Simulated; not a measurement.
# Optical response of a layer of HfS2 (model structure)

Aim: how much light one layer of HfS2 (model structure) absorbs, and at which energies. The structure is a model built here, which may or may not match a known phase.

Program: an electronic-structure code. Level of theory: DFT, PBE, plane-wave PAW, default files, scalar-relativistic, independent-particle optical response without local fields. Results are calculated unless marked as measured.

### 1. The structure

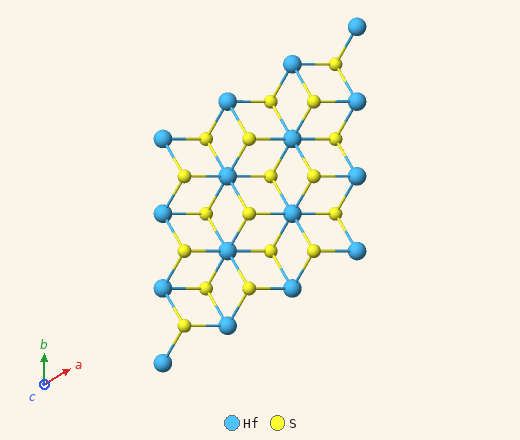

The cell as given, from above (hafnium blue, sulfur yellow). 3×3×1 cells are drawn. Some periodic images of atoms are drawn too.

The cell holds 3 atoms: 1 Hf and 2 S. Its edges and angles: a = 3.549 Å, b = 3.549 Å, c = 29.615 Å, α = 90.0°, β = 90.0°, γ = 60.0°. All Ti replaced by Hf in a single layer of TiS2. Vacuum lies along c. The height across the vacuum is the one that the program set for its solve, not the one typed.

### 2. Relaxation

Spectra hang on bond lengths, so the cell is first brought to its minimum.

This step: DFT, PBE, plane-wave PAW, default files, scalar-relativistic, relaxation.

Contents of input.yaml:

```yaml
crystal:
  lattice:
    - [3.54945476, 0.0, 0.0]
    - [1.77486281, 3.07383979, 0.0]
    - [0.0, 0.0, 18.80506101]
  atoms:
    - { symbol: Hf, position: [0.0, 0.0, 0.50008804] }
    - { symbol: S, position: [0.33278501, 0.33278501, 0.57730387] }
    - { symbol: S, position: [0.66604039, 0.66604039, 0.42269613] }
  periodic: [true, true, false]
kpoints:
  mp_grid: { grid: [7, 7, 1] }
scf:
  occupations: { method: fermi_dirac, width: 0.05 }
hamiltonian:
  xc: pbe
  pseudopotentials: { kind: paw }
output:
  forces: true
  stress: true
relax:
  f_tol: 0.02
  max_steps: 50
  cell: {}
```

The run is started by

```sh
> dft run input.yaml --threads 4 --pin off --max-ram 8192MiB --backend cpu --events-out ev --progress --plain --runs-dir out
```

Numbers of over 12 decimals in the logs are rounded to 6 here.

Output:

```text
Warning: crystal.periodic: the lattice vector that does not repeat stood 0.000° off the slab's normal, 18.805 Å along it as the deck builds it. The run solves the slab on a vector along the normal, 29.615 Å long, with every atom where it was (on the deck's vector they left 15.90 Å outside them, and the widest stretch free of ions among them is 1.46 Å). A fractional position that the run reports is one of the run's ce [...]
crystal.periodic: the lattice vector that does not repeat stood 0.000° off the slab's normal, 18.805 Å along it as the deck builds it. The run solves the slab on a vector along the normal, 29.615 Å long, with every atom where it was (on the deck's vector they left 15.90 Å outside them, and the widest stretch free of ions among them is 1.46 Å). A fractional position that the run reports is one of the run's cell, which [...]
Engine: dft, x86_64-unknown-linux-gnu
Pseudopotentials: kind: paw
Pseudopotential: Hf, paw, valence charge 26, recommended cutoff 420 eV (normal), Hf.paw
Pseudopotential: S, paw, valence charge 6, recommended cutoff 420 eV (normal), S.paw
Functional definition: PBE
  parameter kappa = 0.804
  parameter beta = 0.066725
  exchange = pbe_x(kappa = kappa, mu = beta*pi^2/3)
  correlation = pbe_c(beta = beta)
Crystal: 3 atoms, lattice volume = 323.111 Å³
Basis set: ecut = 420 eV, 6273 PW (Γ), exchange–correlation on 48×48×400 points (8 copies of the dense FFT grid, shifted against one another)
Bands: 23, of which v1, the nominal top of the filled ones, is band 19 counted from 1 (18 counted from 0)
Symmetry: 2 space group operations
Space group: Cm (ITA 8), of the structure as read, at distance tolerance 6.9e-5 Å
k-points: 16 of 49 (time reversal used)
Non-local potential: Hf, projectors of the file, l = 0: 3, l = 1: 2, l = 2: 2, l = 3: 3
Non-local potential: S, projectors of the file, l = 0: 2, l = 1: 2, l = 2: 2
PAW form: soft (Blöchl's): semilocal exchange-correlation on the pseudo side does not see the compensation charge
PAW one-centre angular grid: Hf, 590 points (default); XC on 64 Gauss nodes
PAW one-centre angular grid: S, 110 points (default); XC on 64 Gauss nodes
Initial density: superposition of atomic densities (neutral atoms: chi_scale 0, normalization atom), corrected by the library's trained network
Initial wavefunctions: pseudopotential atomic-orbital guess
Functional: x = pbe(κ = 0.804, μ = 0.219515), c = pbe(β = 0.066725)
SCF iter   1: F=—  HF=-17530.123924 eV  |F-HF|=—  |Δ(HF+E_count)|=         —  Δρ=6.92e-4  dr2=3.11e-3  ethr=1.77e-3  ⟨swp⟩=13.6  Hψ=2833  notcnv=0
preconditioner: auto → Resta (q_TF=auto, 1.910 Å⁻¹)  ε∞=1.9  [insulator: Δε(μ)=1.081 eV  Ē_g=11.773 eV  σ=0.050 eV  W_gap=1.00  n_scr=18 (ndim 8)  ℏωp=11.3 eV  f_vac=0.782  D(μ)=0.00/eV (n_scr^D=0)  ε∞_Penn≈1.9  vacuum switching on, ρ_ref=1.0e-2 e/Å³]
SCF iter   2: F=—  HF=-17530.123984 eV  |F-HF|=—  |Δ(HF+E_count)|=   6.02e-5  Δρ=4.45e-4  dr2=7.60e-4  ethr=8.19e-6  ⟨swp⟩=4.0  Hψ=1277  notcnv=0
SCF iter   3: F=—  HF=-17530.124167 eV  |F-HF|=—  |Δ(HF+E_count)|=   1.82e-4  Δρ=2.05e-4  dr2=1.30e-4  ethr=2.00e-6  ⟨swp⟩=2.8  Hψ=616  notcnv=0
SCF iter   4: F=—  HF=-17530.124391 eV  |F-HF|=—  |Δ(HF+E_count)|=   2.24e-4  Δρ=9.76e-5  dr2=4.36e-5  ethr=3.41e-7  ⟨swp⟩=3.2  Hψ=756  notcnv=0
SCF iter   5: F=—  HF=-17530.124426 eV  |F-HF|=—  |Δ(HF+E_count)|=   3.51e-5  Δρ=3.48e-5  dr2=1.86e-5  ethr=1.15e-7  ⟨swp⟩=3.9  Hψ=831  notcnv=0
SCF iter   6: F=—  HF=-17530.124434 eV  |F-HF|=—  |Δ(HF+E_count)|=   8.52e-6  Δρ=1.47e-5  dr2=9.48e-7  ethr=4.89e-8  ⟨swp⟩=2.5  Hψ=483  notcnv=0
SCF iter   7: F=-17530.124435 eV  HF=-17530.124435 eV  |F-HF|=7.76e-8  |Δ(HF+E_count)|=   6.99e-7  Δρ=6.08e-6  dr2=8.98e-8  ethr=2.63e-10  ⟨swp⟩=5.8  Hψ=2423  notcnv=0
SCF 1 converged in 7 iterations: F = -17530.124435 eV  dr2 = 8.98e-8
  greatest PAW one-centre occupation: 0.999 electrons in one spin orbital (limit 2), on the Hf atom at site 0 (counted from 0), in its partial waves of l = 0
relax step   1: F+E_penalty+E_count = -17530.12443526 eV  Δ(F+E_penalty+E_count) = +0.000e0 eV  max|allowed force component| = 5.073e-1 eV/Å  Δτ_max = 0.0000 Å  P = +4.195 N/m  Ω = 323.111 Å³  fix = [c, alpha, beta]  reactions: c +0.000 N/m; alpha +0.000, beta +0.000 N/m/rad  (7 SCF iters, dr2 threshold 1.00e-7 eV, accepted)
Crystal: 3 atoms, lattice volume = 341.360 Å³
Basis set: ecut = 420 eV, 6543 PW (Γ), exchange–correlation on 48×48×400 points (8 copies of the dense FFT grid, shifted against one another)
Initial density: handed on by an earlier stage of this run
Initial wavefunctions: those handed on with the density
iter 1 solved again at ethr=1.73e-4 eV; its pass at ethr=3.10e-3 eV (dr2=6.57e-2 eV) is discarded
SCF iter   1: F=—  HF=-17530.211791 eV  |F-HF|=—  |Δ(HF+E_count)|=         —  Δρ=2.05e-3  dr2=6.78e-2  ethr=1.73e-4  ⟨swp⟩=2.4  Hψ=2871  notcnv=0
preconditioner: auto → none  [insulator: Δε(μ)=1.323 eV  Ē_g=11.657 eV  σ=0.050 eV  W_gap=1.00  n_scr=16 (ndim 8)  ℏωp=11.0 eV  f_vac=0.782  D(μ)=0.00/eV (n_scr^D=0)  ε∞_Penn≈1.9]
SCF iter   2: F=—  HF=-17530.214860 eV  |F-HF|=—  |Δ(HF+E_count)|=   3.07e-3  Δρ=2.44e-3  dr2=8.68e-2  ethr=1.73e-4  ⟨swp⟩=4.5  Hψ=844  notcnv=0
SCF iter   3: F=—  HF=-17530.196919 eV  |F-HF|=—  |Δ(HF+E_count)|=   1.79e-2  Δρ=4.05e-4  dr2=8.70e-4  ethr=1.73e-4  ⟨swp⟩=3.1  Hψ=661  notcnv=0
SCF iter   4: F=—  HF=-17530.197523 eV  |F-HF|=—  |Δ(HF+E_count)|=   6.04e-4  Δρ=3.94e-4  dr2=4.90e-3  ethr=2.29e-6  ⟨swp⟩=3.6  Hψ=910  notcnv=0
SCF iter   5: F=—  HF=-17530.196987 eV  |F-HF|=—  |Δ(HF+E_count)|=   5.35e-4  Δρ=1.39e-4  dr2=1.55e-4  ethr=2.29e-6  ⟨swp⟩=3.6  Hψ=631  notcnv=0
SCF iter   6: F=—  HF=-17530.196959 eV  |F-HF|=—  |Δ(HF+E_count)|=   2.80e-5  Δρ=3.61e-5  dr2=4.09e-6  ethr=4.09e-7  ⟨swp⟩=3.7  Hψ=765  notcnv=0
SCF iter   7: F=—  HF=-17530.196960 eV  |F-HF|=—  |Δ(HF+E_count)|=   2.19e-7  Δρ=1.93e-5  dr2=6.50e-7  ethr=1.08e-8  ⟨swp⟩=3.0  Hψ=867  notcnv=0
SCF iter   8: F=-17530.196959 eV  HF=-17530.196959 eV  |F-HF|=6.78e-8  |Δ(HF+E_count)|=   1.72e-7  Δρ=6.44e-6  dr2=8.58e-8  ethr=7.89e-10  ⟨swp⟩=6.6  Hψ=1900  notcnv=0
SCF 2 converged in 8 iterations: F = -17530.196959 eV  dr2 = 8.58e-8
relax step   2: F+E_penalty+E_count = -17530.19695932 eV  Δ(F+E_penalty+E_count) = -7.252e-2 eV  max|allowed force component| = 2.185e-1 eV/Å  Δτ_max = 0.0132 Å  P = -0.352 N/m  Ω = 341.360 Å³  energy of the carried Pulay correction = -5.472e-4 eV  fix = [c, alpha, beta]  reactions: c -0.000 N/m; alpha +0.000, beta +0.000 N/m/rad  (8 SCF iters, dr2 threshold 3.00e-7 eV, accepted)
Crystal: 3 atoms, lattice volume = 345.082 Å³
Basis set: ecut = 420 eV, 6687 PW (Γ), exchange–correlation on 48×48×400 points (8 copies of the dense FFT grid, shifted against one another)
iter 1 solved again at ethr=1.47e-5 eV; its pass at ethr=3.10e-3 eV (dr2=5.58e-3 eV) is discarded
SCF iter   1: F=—  HF=-17530.199901 eV  |F-HF|=—  |Δ(HF+E_count)|=         —  Δρ=8.38e-4  dr2=6.02e-3  ethr=1.47e-5  ⟨swp⟩=3.1  Hψ=2797  notcnv=0
preconditioner: auto → none  [insulator: Δε(μ)=1.395 eV  Ē_g=11.672 eV  σ=0.050 eV  W_gap=1.00  n_scr=16 (ndim 8)  ℏωp=10.9 eV  f_vac=0.784  D(μ)=0.00/eV (n_scr^D=0)  ε∞_Penn≈1.9]
SCF iter   2: F=—  HF=-17530.199699 eV  |F-HF|=—  |Δ(HF+E_count)|=   2.02e-4  Δρ=6.52e-4  dr2=5.52e-3  ethr=1.47e-5  ⟨swp⟩=3.2  Hψ=782  notcnv=0
SCF iter   3: F=—  HF=-17530.198523 eV  |F-HF|=—  |Δ(HF+E_count)|=   1.18e-3  Δρ=2.54e-4  dr2=2.33e-4  ethr=1.45e-5  ⟨swp⟩=2.4  Hψ=515  notcnv=0
SCF iter   4: F=—  HF=-17530.198624 eV  |F-HF|=—  |Δ(HF+E_count)|=   1.01e-4  Δρ=1.37e-4  dr2=5.27e-4  ethr=6.13e-7  ⟨swp⟩=3.4  Hψ=784  notcnv=0
SCF iter   5: F=—  HF=-17530.198561 eV  |F-HF|=—  |Δ(HF+E_count)|=   6.29e-5  Δρ=5.00e-5  dr2=9.65e-6  ethr=6.13e-7  ⟨swp⟩=2.6  Hψ=484  notcnv=0
SCF iter   6: F=—  HF=-17530.198562 eV  |F-HF|=—  |Δ(HF+E_count)|=   1.40e-6  Δρ=2.46e-5  dr2=2.20e-6  ethr=2.54e-8  ⟨swp⟩=3.1  Hψ=868  notcnv=0
SCF iter   7: F=—  HF=-17530.198560 eV  |F-HF|=—  |Δ(HF+E_count)|=   2.34e-6  Δρ=7.80e-6  dr2=2.58e-7  ethr=7.89e-10  ⟨swp⟩=5.4  Hψ=2339  notcnv=0
SCF iter   8: F=-17530.198559 eV  HF=-17530.198559 eV  |F-HF|=2.77e-9  |Δ(HF+E_count)|=   2.14e-7  Δρ=1.20e-6  dr2=4.17e-9  ethr=6.78e-10  ⟨swp⟩=5.3  Hψ=1593  notcnv=0
SCF 3 converged in 8 iterations: F = -17530.198559 eV  dr2 = 4.17e-9
relax step   3: F+E_penalty+E_count = -17530.19855945 eV  Δ(F+E_penalty+E_count) = -1.600e-3 eV  max|allowed force component| = 1.222e-1 eV/Å  Δτ_max = 0.0382 Å  P = -0.097 N/m  Ω = 345.082 Å³  energy of the carried Pulay correction = -6.551e-4 eV  fix = [c, alpha, beta]  reactions: c -0.000 N/m; alpha +0.000, beta +0.000 N/m/rad  (8 SCF iters, dr2 threshold 3.00e-7 eV, accepted)
[...]
relax step   4: F+E_penalty+E_count = -17530.20104657 eV  Δ(F+E_penalty+E_count) = -2.487e-3 eV  max|allowed force component| = 7.858e-3 eV/Å  Δτ_max = 0.0164 Å  P = +0.002 N/m  Ω = 342.403 Å³  energy of the carried Pulay correction = -5.775e-4 eV  fix = [c, alpha, beta]  reactions: c +0.000 N/m; alpha -0.000, beta -0.000 N/m/rad  (7 SCF iters, dr2 threshold 3.00e-7 eV, accepted)
Basis set: ecut = 420 eV, 6591 PW (Γ), exchange–correlation on 50×50×400 points (8 copies of the dense FFT grid, shifted against one another)
Initial wavefunctions: pseudopotential atomic-orbital guess (no wavefunctions were taken with the density)
iter 1 solved again at ethr=7.82e-8 eV; its pass at ethr=3.10e-3 eV (dr2=2.97e-5 eV) is discarded
SCF iter   1: F=—  HF=-17530.201676 eV  |F-HF|=—  |Δ(HF+E_count)|=         —  Δρ=2.67e-5  dr2=3.27e-7  ethr=7.82e-8  ⟨swp⟩=6.4  Hψ=4682  notcnv=0
preconditioner: auto → none  [insulator: Δε(μ)=1.346 eV  Ē_g=11.672 eV  σ=0.050 eV  W_gap=1.00  n_scr=16 (ndim 8)  ℏωp=11.0 eV  f_vac=0.782  D(μ)=0.00/eV (n_scr^D=0)  ε∞_Penn≈1.9]
SCF iter   2: F=—  HF=-17530.201653 eV  |F-HF|=—  |Δ(HF+E_count)|=   2.37e-5  Δρ=1.61e-5  dr2=4.25e-7  ethr=8.60e-10  ⟨swp⟩=3.6  Hψ=1011  notcnv=0
SCF iter   3: F=—  HF=-17530.201654 eV  |F-HF|=—  |Δ(HF+E_count)|=   1.29e-6  Δρ=8.79e-6  dr2=1.50e-7  ethr=8.60e-10  ⟨swp⟩=2.4  Hψ=711  notcnv=0
SCF iter   4: F=—  HF=-17530.201655 eV  |F-HF|=—  |Δ(HF+E_count)|=   8.26e-7  Δρ=4.81e-6  dr2=5.60e-8  ethr=3.95e-10  ⟨swp⟩=3.2  Hψ=704  notcnv=0
SCF iter   5: F=—  HF=-17530.201655 eV  |F-HF|=—  |Δ(HF+E_count)|=   4.01e-7  Δρ=2.49e-6  dr2=4.79e-8  ethr=1.47e-10  ⟨swp⟩=3.1  Hψ=651  notcnv=0
SCF iter   6: F=—  HF=-17530.201655 eV  |F-HF|=—  |Δ(HF+E_count)|=   1.09e-7  Δρ=1.28e-6  dr2=9.94e-10  ethr=1.26e-10  ⟨swp⟩=2.6  Hψ=509  notcnv=0
SCF iter   7: F=—  HF=-17530.201655 eV  |F-HF|=—  |Δ(HF+E_count)|=   7.30e-8  Δρ=4.55e-7  dr2=1.41e-10  ethr=2.62e-12  ⟨swp⟩=3.5  Hψ=906  notcnv=0
SCF iter   8: F=-17530.201655 eV  HF=-17530.201655 eV  |F-HF|=1.64e-9  |Δ(HF+E_count)|=   1.75e-8  Δρ=9.26e-8  dr2=1.42e-11  ethr=1.00e-12  ⟨swp⟩=8.0  Hψ=2849  notcnv=0
SCF 5 converged in 8 iterations: F = -17530.201655 eV  dr2 = 1.42e-11
relax step   5: F+E_penalty+E_count = -17530.20165546 eV  Δ(F+E_penalty+E_count) = -6.089e-4 eV  max|allowed force component| = 7.491e-3 eV/Å  Δτ_max = 0.0000 Å  P = +0.004 N/m  Ω = 342.403 Å³  fix = [c, alpha, beta]  reactions: c +0.000 N/m; alpha -0.000, beta -0.000 N/m/rad  stress off target by 4.12e-3 N/m on what of the cell is left free  SCF on the basis re-selected at this cell (its energy is not comparable with the rows above)  (8 SCF iters)
basis re-selected at this cell: Δ(F+E_penalty+E_count) = -6.089e-4 eV, ΔP = +0.002 N/m vs the last step (what re-selecting the basis moved, of the pressure what is left beyond the Pulay correction that the steps carried, after the strain that the cell walked since its last selection, with what the two solves' SCF thresholds leave and, on support functions, any second-order correction that the steps lacked; it is no measure of the basis error at this ecutwfc). The dense FFT grid was sized anew with the basis: this SCF ran on 25×25×200 points, the steps before it on 24×24×200, so part of this shift can come from that change (see relax.cell in the input reference). [rest of the remark cut]
SCF converged after 8 iterations
Free energy (F): -17530.201655 eV
Harris-Foulkes:  -17530.201655 eV  (|F-HF|=1.64e-9)
Internal energy: -17530.201655 eV  (E = F + TS)
E sigma→0 (E₀):  -17530.201655 eV
Entropy (-TS):   -0.000000 eV (-0.000 meV/atom)
Fermi energy:    -5.763268 eV
--- Per-component energies (eV) ---
  E_band       = -791.607955
  E_kinetic    = 633.015953
  E_local      = -77680.273893  (includes V_loc(G=0)·N_el)
  E_nonlocal   = -1187.015543
  E_hartree    = 38233.534581
  E_xc         = -493.553847
  E_vxc        = -440.028389  (∫ρ·V_xc dr)
  E_paw        = -8127.188529  (= ΣΔE_a)
  E_vpaw       = 1415.625165  (= ΣTr[D̂ρ^β])
  E_aug_tail   = 0.000002  (compensation charges beyond the density's cutoff)
  E_ewald      = 31091.279621
  E_smearing   = -0.000000  (= −TS)
  E_closure    = 0.000000  (closes the sum)
  Σ components = -17530.201655   (vs F -17530.201655, Δ=0.00e0)
--- Forces (eV/Å), atoms counted from 1 ---
  atom   1  Hf    -0.00158656    -0.00091596    -0.00021745
  atom   2  S      0.00082525     0.00047644     0.00749119
  atom   3  S      0.00076138     0.00043956    -0.00727354
  max |Σ_I F_I| component: 2.02e-7 eV/Å
--- 2D stress c σ (N/m, compression-positive) ---
        0.004095       0.000045       0.000000
        0.000045       0.004043      -0.000000
        0.000000      -0.000000       0.000000
  P = ½ c Tr σ = 0.0041 N/m
--- Relaxed structure (4 steps of the walk, 4 accepted, 1 SCFs on fresh bases) ---
  F+E_penalty+E_count = -17530.20165546 eV   max|allowed force component| = 7.491e-3 eV/Å   (the final SCF, on the basis selected at the relaxed cell)
  cell:  # Å, volume = 342.4028 Å³
    - [3.653834, -8.07359478482496e-5, 0]
    - [1.826986, 3.164273, 0]
    - [0, 0, 29.614816]
  atoms:
    - { symbol: Hf, position: [-0.000334013, -0.000334013, 0.317513] }
    - { symbol: S, position: [0.332912, 0.332912, 0.366288] }
    - { symbol: S, position: [0.666247, 0.666247, 0.268738] }
```

The job ended after 5.9 s (4 threads of AMD EPYC 9R45, shared host; peak memory 0.67 GiB).

With the open boundary the program solves in a cell lengthened to 29.6 Å along the normal; volumes below are of that cell.

Relaxation path:

| step | energy less that of the first step (eV) | largest force component (eV/Å) | volume (Å³) |
| --- | --- | --- | --- |
| 1 | 0.0000 | 0.5073 | 323.11 |
| 2 | -0.0725 | 0.2185 | 341.36 |
| 3 | -0.0741 | 0.1222 | 345.08 |
| 4 | -0.0766 | 0.0079 | 342.40 |
| 5* | -0.0772 | 0.0075 | 342.40 |

Relaxation steps marked * repeat the geometry before them on a plane-wave basis chosen anew for their cell, so energy and pressure can jump there.

The run keeps the 2 symmetry operations that it works with, so distortions that break them were not tested.

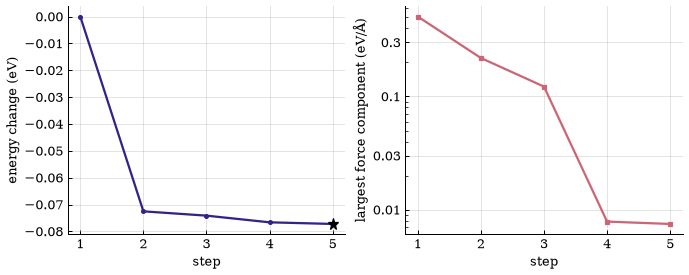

Energy and largest force along the relaxation. Stars mark steps on a basis chosen anew.

```csv
cell as run,before,after,change
a (Å),3.549,3.654,+2.9 %
b (Å),3.549,3.654,+2.9 %
```

The relaxed structure:

```xyz
3
Lattice="3.6538 -0.0001 0.0000 1.8270 3.1643 0.0000 0.0000 0.0000 29.6148" Properties=species:S:1:pos:R:3
Hf   -0.0018   -0.0011    9.4031
S     1.8246    1.0534   10.8475
S     3.6516    2.1081    7.9586
```

The relaxation ends with a largest force component of 0.0075 eV/Å.

(Part 1 of 2 ends here.)

[Logs are printed without paths, hosts, clocks, repeated set-up lines and the standing remarks that a program may print on its own settings, such as how far it seeks lower states.]

[Hosts, paths, dates, database ids (printed as entryN), source tags and the programs' standing remarks are cut or masked in the printed files.]
